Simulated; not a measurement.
# SiC (P6_3mc): C_Si (site 1), q = −1, part 2 of 2

Wanted: the geometry of C_Si (site 1) at charge −1 in SiC (P6_3mc), and the states that it brings. We take a cell of 108 host atoms with 1 Si taken out and 1 C put in.

Plane-wave PAW DFT, r2SCAN; relaxation and single points of a defect supercell at fixed charge in a uniform background.

So far. Step 2 (Geometry, r2SCAN): Among the atoms that came to bonding distance: C59–C101 1.69 Å (from 1.89); C71–C101 1.69 Å (from 1.89); C104–C101 1.69 Å (from 1.89).

## 3. Single point

Level of this step: plane-wave PAW DFT, r2SCAN; single point of a charged defect supercell on the structure relaxed with r2SCAN; PAW set soft_1.

Defect states can disperse in a cell of this size, so the energy is taken again at a 2×2×2 shifted mesh, on the relaxed structure. This run also reports how far each state near the gap is spread, and the spin density at the nuclei.

The sampling is now a 2×2×2 shifted mesh.

The input, qm1_M1.point/input.yaml:

```yaml
crystal:
  checkpoint: "../qm1_M1.relax.run"
  host: checkpoint
total_charge: -1
basis:
  ecutwfc: 500
  xc_grid: 2
hamiltonian:
  xc: r2scan
  pseudopotentials: { kind: paw, paw: { folder: soft_1 } }
kpoints:
  mp_grid: { grid: [2, 2, 2], shift: [0.5, 0.5, 0.5] }
magnetization:
  spin_polarized: true
  initial_magnetization: 1
  spin_locking: { lock_magnetization: hard }
scf:
  occupations: { method: fermi_dirac, width: 0.01 }
  max_iter: 60
output:
  forces: true
  eigenvalues: true
  charged_corrections:
    epsilon: [7.09, 7.09, 7.35]
    static_epsilon: [10.43, 10.43, 10.95]
    defect_position: [0.666667, 0.666667, 0.499722]
  eigenstates: { localisation: true }
  populations: true
  efg: {}
checkpoint:
  read: "../qm1_M1.relax.run"
  write: "../qm1_M1.point.run"
  compress: false
  write_wavefunctions: false
  write_every: 100000
```

Command:

```bash
$ dft run input.yaml --threads 4 --pin off --max-ram 15073MiB --backend cpu --events-out ev --progress --plain --runs-dir out
```

Numbers of over 12 decimals in the logs are rounded to 6 here.

The program printed:

```text
[...]
crystal.checkpoint: the structure is that of <dir>, a `relax` run, at its step 6: its result, under r2scan at a charge of -1 e; 108 atoms read, 0 with a starting moment; crystal.structure_sha256 for this input is
[...]
Crystal: 108 atoms, lattice volume = 1116.095 Å³
Basis set: ecut = 500 eV, 28399 PW (Γ), exchange–correlation on 144×144×240 points (8 copies of the dense FFT grid, shifted against one another)
Bands: 325, of which v1, the nominal top of the filled ones, is band 217 counted from 1 (216 counted from 0)
Symmetry: 1 space group operations
[...]
k-points: 4 of 8 (time reversal used)
[...]
Stability of the state it starts from, as read at its close in the collinear treatment: not read, because the mixer in use, unlike msr1, does not test its closes by its own steps (another_mixer); its run was given moments
Starting moments: Σ|m| = 1 μB on 108 of 108 sites; this step starts from the density that it was given
[...]
SCF iter   1: F=—  HF=-47728.442033 eV  |F-HF|=—  |Δ(HF+E_count)|=         —  Δρ=1.54e-3 (↑1.50e-3 ↓1.54e-3)  dr2=7.60e-2  dr2_τ=1.13e-3  dr2_m=2.13e-3  M=1.000 μB ∫|m|=1.073 μB  β_m=1.20  ethr=1.79e-5  ⟨swp⟩=8.2  Hψ=19316  notcnv=0
[...]
spin=Collinear: Kerker preconditioning applied to the charge; magnetization (m = ρ↑ − ρ↓) channel mixes plain (no charge-response kernel on spin).
SCF iter   2: F=—  HF=-47728.456962 eV  |F-HF|=—  |Δ(HF+E_count)|=   1.49e-2  Δρ=1.10e-3 (↑1.06e-3 ↓1.10e-3)  dr2=4.51e-2  dr2_τ=1.18e-4  dr2_m=1.43e-4  M=1.000 μB ∫|m|=1.091 μB  β_m=1.20  ethr=1.76e-5  ⟨swp⟩=4.9  Hψ=5203  notcnv=0  κ⁻¹=1.0e0(r=1)
[...]
SCF iter  12: F=-47728.458562 eV  HF=-47728.458562 eV  |F-HF|=2.40e-10  |Δ(HF+E_count)|=   3.78e-9  Δρ=2.98e-7 (↑2.98e-7 ↓2.98e-7)  dr2=2.25e-9  dr2_τ=1.59e-11  dr2_m=1.04e-10  M=1.000 μB ∫|m|=1.111 μB  ethr=4.12e-12  ⟨swp⟩=3.0  Hψ=5503  notcnv=0
SCF 1 converged in 12 iterations: F = -47728.458562 eV  dr2 = 2.25e-9
[...]
this state was not tested for a lower state beside it, because the mixer in use, unlike msr1, does not test its closes by its own steps (another_mixer; see scf.mixing.algorithm and scf.lower_state_search)
SCF converged after 12 iterations
Magnetization: 1.0000 μB (217.0000 up, 216.0000 down)
Absolute magnetization: 1.1154 μB (∫|ρ↑−ρ↓|, with the PAW one-centre terms)
[...]
Per-site moments (μB) at R_I (Å): [(0.00196033, 0.775816), (0.00194424, 0.775558), (0.00338467, 0.775979), [... 105 left out ...]
Free energy (F): -47728.458562 eV
[...]
Internal energy: -47728.455118 eV  (E = F + TS)
E sigma→0 (E₀):  -47728.456840 eV
Entropy (-TS):   -0.003444 eV (-0.032 meV/atom)
Fermi energy:    12.042945 (↑ 12.085422, ↓ 10.657812) eV
[...]
--- Forces (eV/Å), atoms counted from 1 ---
  atom   1  Si     0.12524425    -0.06428059     0.05429578
  atom   2  Si    -0.12828384     0.08482786     0.09910960
  [... 47 atoms left out ...]
  atom  50  Si    -0.14215838     0.05826253     0.10212096
  atom  51  Si     0.08892055    -0.06559510     0.08773253
  [... 7 atoms left out ...]
  atom  59  C     -0.12715591    -0.02147017    -0.03831900
  [... 3 atoms left out ...]
  atom  63  Si    -0.06043638     0.04399776    -0.07534016
  [... 7 atoms left out ...]
  atom  71  C     -0.01675446     0.01059993    -0.06048999
  [... 26 atoms left out ...]
  atom  98  Si    -0.11502704     0.10014736     0.11042758
  atom  99  Si     0.12296994    -0.03002014     0.08996597
  [... 1 atom left out ...]
  atom 101  C      0.05884561    -0.02993026     0.06456963
  [... 2 atoms left out ...]
  atom 104  C      0.10884084    -0.05542683    -0.04943610
  [... 2 atoms left out ...]
  atom 107  C     -0.03310467     0.13529337    -0.04754396
  [... 1 atom left out ...]
  max |Σ_I F_I| component: 4.76e-2 eV/Å
--- PAW observables at the nuclei: V_zz in 10²¹ V/m², potentials from the cell's mean, atoms counted from 1 ---
  [... 98 lines on atoms farther from the defect left out ...]
  atom  50  Si V_zz =    +0.752344   η = 0.5915   by run symmetry: allowed
            electrostatic potential = -1361.387953 V   contact ρ = 12851.096354 e/Å³   contact ρ_s (e/Å³): all electrons +0.081888, valence +0.080797
  atom  51  Si V_zz =    +0.671541   η = 0.5158   by run symmetry: allowed
[...]
atom  59  C  V_zz =    +2.254401   η = 0.0494   by run symmetry: allowed
[...]
atom  63  Si V_zz =    +0.405789   η = 0.9614   by run symmetry: allowed
[...]
atom  71  C  V_zz =    +2.257088   η = 0.0164   by run symmetry: allowed
[...]
atom  98  Si V_zz =    +0.768976   η = 0.5770   by run symmetry: allowed
[...]
atom  99  Si V_zz =    +0.698416   η = 0.5784   by run symmetry: allowed
[...]
atom 101  C  V_zz =    -0.112773   η = 0.6938   by run symmetry: allowed
[...]
atom 104  C  V_zz =    +2.410293   η = 0.0170   by run symmetry: allowed
[...]
atom 107  C  V_zz =    +2.259118   η = 0.0452   by run symmetry: allowed
[...]
F Makov-Payne    = n/a  (the rows are of the electrons' constant alone; dft place-levels tells what screens the charge)
[...]
--- Band table (eV; the first three rows and the last of 8) ---
[...]
[... further k-points left out ...]
--- Löwdin populations: 108 sites ---
  site symbol       q [e]    m [muB]
     0     Si      2.9435     0.0083
     1     Si      2.9389     0.0082
  [... 47 atoms left out ...]
    49     Si      2.9634     0.0081
    50     Si      2.9824     0.0153
  [... 7 atoms left out ...]
    58      C      4.7042     0.0062
  [... 3 atoms left out ...]
    62     Si      2.9821     0.0174
  [... 7 atoms left out ...]
    70      C      4.7026     0.0053
  [... 26 atoms left out ...]
    97     Si      2.9633     0.0081
    98     Si      2.9825     0.0153
  [... 1 atom left out ...]
   100      C      3.9009     0.0062
  [... 2 atoms left out ...]
   103      C      4.7174     0.0019
  [... 2 atoms left out ...]
   106      C      4.7044     0.0062
  [... 1 atom left out ...]
  spilling = 0.010335 (of n_electrons = 433.000000)
```

Wall time 8.7 min (4 threads of Arm Neoverse V2, shared host); peak memory 9.1 GiB; 32 min of CPU time.

Reading the cycles: dr2 is the Hartree energy of the density residual (eV), the measure of convergence; HF is the Harris–Foulkes estimate of the energy, which meets the free energy F at convergence.

Under r2SCAN at a 2×2×2 shifted mesh the largest force component on this structure is 0.20 eV/Å, so it isn't at rest in these settings.

From eigenstates.tsv, first k-point; energies on the run's zero. The participation number counts the atoms that a state is spread over, of 108; bands count from 0.

```
spin  band  energy (eV)  occupation  participation  largest share on  share
down   210        8.596        1.00           75.8               C71   0.03
down   211        8.741        1.00           71.9                C7   0.03
down   212        8.845        1.00           75.9               C31   0.02
down   213        8.864        1.00           70.9              C105   0.03
down   214        8.961        1.00           78.6              C107   0.03
down   215        9.086        1.00           81.8              C107   0.02
down   216       12.154        0.00           99.3              Si28   0.02
down   217       12.211        0.00          100.7              Si87   0.01
down   218       12.438        0.00           96.6              Si40   0.02
down   219       12.492        0.00           92.3              Si75   0.02
down   220       12.766        0.00          104.8              Si64   0.01
  up   210        8.588        1.00           75.8               C68   0.03
  up   211        8.732        1.00           71.8                C7   0.03
  up   212        8.837        1.00           76.0               C31   0.02
  up   213        8.855        1.00           71.0              C105   0.03
  up   214        8.950        1.00           78.5              C107   0.03
  up   215        9.081        1.00           81.9              C107   0.02
  up   216       12.105        0.12           98.8              Si28   0.02
  up   217       12.166        0.00          100.5              Si87   0.01
  up   218       12.389        0.00           96.7              Si40   0.02
  up   219       12.444        0.00           92.1              Si75   0.02
  up   220       12.721        0.00          104.8              Si64   0.01
```

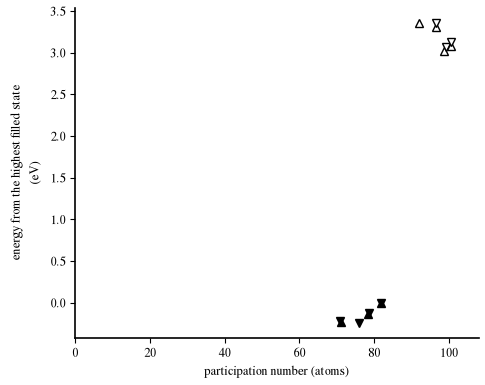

States next to the filling edge at the first k-point: energy against spread. Filled marks are occupied, open marks empty; triangles up and down are the spins.

Valence electrons by atom (Löwdin), nearest atoms first, with the excess over far atoms of the same element, which can also hold differences between inequivalent host sites (the log counts sites from 0):

```csv
atom,distance from the centre (Å),electrons,excess
C101,0.01,3.901,-1.080
C59,1.69,4.704,-0.277
C107,1.69,4.704,-0.276
C104,1.69,4.717,-0.263
C71,1.70,4.703,-0.278
Si98,3.03,2.963,0.010
Si50,3.03,2.963,0.010
Si51,3.03,2.982,0.029
```

The atoms' spheres hold 0.18 of the 1 μB, none over 0.01 μB.

Isotropic hyperfine couplings from the contact spin densities (Fermi contact term with core polarisation, no dipolar part), the largest:

```
atom  isotope  distance from the centre (Å)  contact spin density (e/Å³)  A (MHz)
C107      13C                          1.69                        0.114     19.0
 C59      13C                          1.69                        0.114     18.9
 C71      13C                          1.70                       0.0997     16.6
 C11      13C                          4.74                       0.0964     16.1
 C70      13C                          4.71                       0.0856     14.3
 C93      13C                          3.62                       0.0850     14.2
 C72      13C                          7.77                       0.0849     14.1
 C95      13C                          3.62                       0.0823     13.7
 C94      13C                          5.66                       0.0802     13.4
 C21      13C                          5.65                       0.0795     13.2
```

From the caveats of place-levels on the r2SCAN run of this state at a 2×2×2 shifted mesh, each cut to its opening words:

- charge −1 (1 μB): it parts from the run at its places by a charge that spreads by about 6.9 Å along one vector (2.6 Å or more is wide), by its potential at epsilon [7.09, 7.09, [...]
- charge −1 (1 μB): a band-filling correction moves a carrier to the host's band edge, which changes its energy by -0.411 eV
- charge −1 (1 μB): its alignment with the host at atomic sites is doubtful: the mean over the far sites moves by -0.1015 eV from their farther parts to their nearer, more than [...]
- charge −1 (1 μB): the host's ions (past the first shell or, of a walk that freed a part, those that it held) aren't shown at rest: they stand up to 0.057 Å off their sites, 1.83 [...]
- charge −1 (1 μB): its sublattices stand up to 0.0145 Å off the host's, which by the two runs' forces adds about +0.02 eV to its energy against the host's, and moves the band [...]
- charge −1 (1 μB): its moments are held at its close (magnetization.spin_locking), by a field of 0.042 eV a Bohr magneton, and its energy and levels are of the state that this [...]
- charge −1 (1 μB): flagged: stability check not made

## 4. What came out

| Quantity | Value |
| --- | --- |
| charge | −1 |
| total moment | 1.00 μB, locked in the input |
| energy gained in the first finished relaxation of this state as set up | 4.43 eV, from the randomly displaced start |
| largest displacement from the ideal sites | 0.20 Å |
| neighbours of C101 | C 1.69, C 1.69, C 1.69, C 1.69, Si 3.03, Si 3.03, Si 3.03, Si 3.03, Si 3.03, Si 3.04, Si 3.04, Si 3.04, Si 3.04, Si 3.04 Å |
| move of C101 off its site | 0.01 Å |
| states at the filling edge | filled in part |

**Reading.** At charge −1 the cell relaxes by 4.43 eV from its start (a figure that depends in part on that start) in its first finished relaxation; after the last one (r2SCAN) atoms stand up to 0.20 Å from the ideal sites. place-levels (r2SCAN) holds charge −1 at 1 μB, and puts (0/−1) at 2.40 eV (with band filling) and (−1/−2) at 2.45 eV (with band filling) above the valence top, with a gap of 2.37 eV. The energy fell by 4.430 eV from the randomly displaced start; against the sites as typed, C104 ends farthest off, by 0.20 Å, once the mean shift is taken out. Against a neutral run at the same places, place-levels reads the difference in charge as wide (6.93 Å where it is widest against the cell, wide from 2.62 Å); the carrier so read can be that of either run. Under r2SCAN at a 2×2×2 shifted mesh, some levels at the filling edge are filled in part, under a smearing of 0.01 eV. Under r2SCAN at a 2×2×2 shifted mesh, the place-levels run that reads this state adds a band-filling term of -0.41 eV, which it does where it finds carriers beyond a band edge of the host. Under r2SCAN the spin or a carrier reads as spread out; as far as it is, those hyperfine couplings shrink as the cell grows and aren't those of a centre alone. Limits: r2SCAN makes the gap too small and tends to spread out bound carriers; force components of up to 0.20 eV/Å remain in a run at the final settings.

[Logs are printed without paths, hosts, clocks, repeated set-up lines and the standing remarks that a program may print on its own settings, such as how far it seeks lower states.]

[Hosts, paths, dates, database ids (printed as entryN), source tags and the programs' standing remarks are cut or masked in the printed files.]

[A defect's name tells the site on which it was built; relaxed atoms can leave that site.]

[For some hosts the program warned that the k-mesh of the response run may be too coarse for force constants and the static dielectric constant; such warnings are not shown here.]
